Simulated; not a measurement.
# InP: thermopower of holes and electrons

InP (space group P6₃mc, No. 186), with a = 4.111 Å and c = 6.755 Å. The bands were computed in the unnamed code with r²SCAN on 18 × 18 × 8 k-points. The curves assume rigid bands and one relaxation time τ for all carriers. The cell was relaxed with LDA.

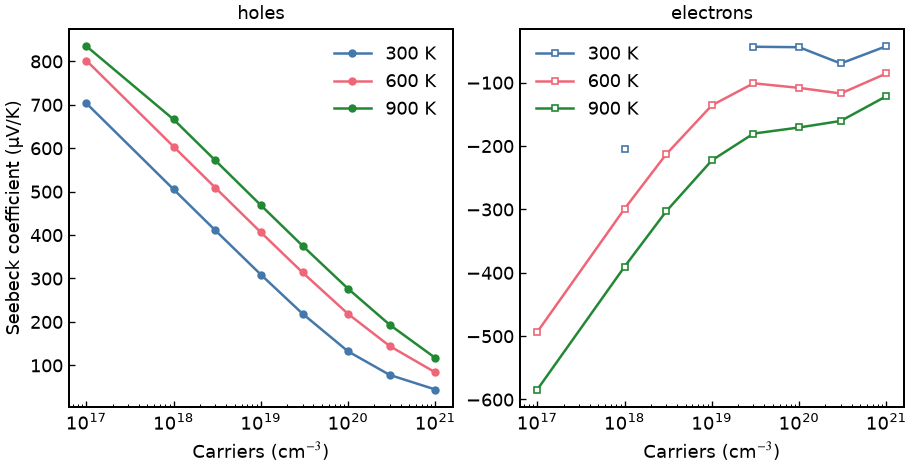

At 300 K and 10²⁰ carriers per cm³, S is 132 µV/K for holes and −44 µV/K for electrons. The density-of-states masses at 300 K, all valleys counted, are 1.1 m_e for holes and 0.10 m_e for electrons; the heavier side has the larger |S|. Heating from 300 to 900 K raises |S| at every doping shown. Points that the mesh of k-points doesn't resolve are missing. Spin–orbit coupling is left out; it would split the bands at the edges, which can change the curves for holes most. InP usually takes another structure.

Wall times in the study that this comes from, which may hold more runs than are used here (unnamed code, r2SCAN, InP, 4 atoms, k-mesh 12×12×6, cutoff 500 eV), all on 2 threads of AMD EPYC 7B13 (Zen 3), shared host:

| run | dense mesh | runs | wall time |
| --- | --- | --- | --- |
| SCF | – | 1 | 16 s |
| SCF, dense-mesh levels and bands, from a saved state | 18×18×8 | 1 | 45 s |
| SCF and states at listed k-points, from a saved state | – | 2 | 17 to 43 s each |
